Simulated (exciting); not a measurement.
Consider SiO2 (Quartz), space group P3_121.

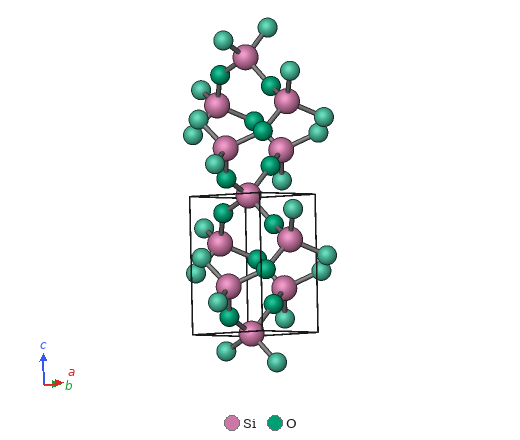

The structure (silicon pink, oxygen teal). 1×1×2 cells are drawn. Some periodic images of atoms are drawn too.

```xyz
9
Lattice="4.9158 0.0000 0.0000 -2.4579 4.2572 0.0000 0.0000 0.0000 5.4091" Properties=species:S:1:pos:R:3 pbc="T T T"
Si    1.1545    1.9996    0.0000
Si   -1.3034    2.2576    3.6061
Si    2.6068    0.0000    1.8030
O     3.5384    1.1409    2.4467
O     2.1585    2.4939    4.2497
O     1.6768    0.6224    0.6437
O    -0.7811    3.6348    2.9624
O     1.0805    3.1163    1.1594
O    -0.2994    1.7633    4.7654
```

Absorber: atom 1, with 4 O at 1.61 Å (tetrahedral, site symmetry 2). Method: exciting, all-electron LAPW+lo, LDA, exchange and screened direct term (singlet BSE), 3×3×3 shifted k points, 38 conduction bands, |G+q| up to 3 bohr⁻¹, full RPA screening with nempty = 70, Lorentzian half width 0.45 eV.

**Question.** Predict the Si K near-edge structure at this level.

Bound core exciton? Yes on this mesh: the first bright state (over 5 % of the brightest) lies at -0.65 eV from the Kohn–Sham onset and at -1.10 eV from the lowest bare transition of its own mesh; weaker or dark states reach down to -2.01 eV. Maxima (height): -0.6 eV (1.00) and 7.1 eV (0.15).

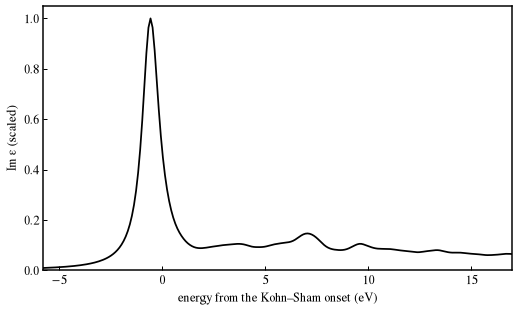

Energy from the Kohn–Sham onset, core level to the lowest empty state found on the meshes used; Im ε in relative units.

A mesh of 27 points doesn't converge binding energies, and fine structure above the first lines is partly noise of the mesh. The kernel cutoff is low for a compact core orbital, so the effect of exchange is a lower bound. The zero comes from the unshifted 3×3×3 ground-state mesh; it is exact only where the band minimum lies on that mesh. The structure is a published determination, not relaxed.

Wall times in the study that this comes from, which may hold more runs than are used here (exciting, LDA, LAPW, SiO2, 9 atoms, k-mesh 3×3×3), all on 4 MPI ranks of Arm Neoverse V2, shared host:

| run | empty bands | runs | wall time |
| --- | --- | --- | --- |
| SCF | – | 2 | 6.8 to 9.6 min each |
| core-level BSE | 38 | 1 | 20 min |

Each time is that of one step. Some steps read the files of earlier runs, which need not all be listed here.

[Banner, clock and machine lines of the logs are left out without a mark of their own.]

[Logs are printed without paths, hosts, clocks, repeated set-up lines and the standing remarks that a program may print on its own settings, such as how far it seeks lower states.]

[Hosts, paths, dates, database ids (printed as entryN), source tags and the programs' standing remarks are cut or masked in the printed files.]
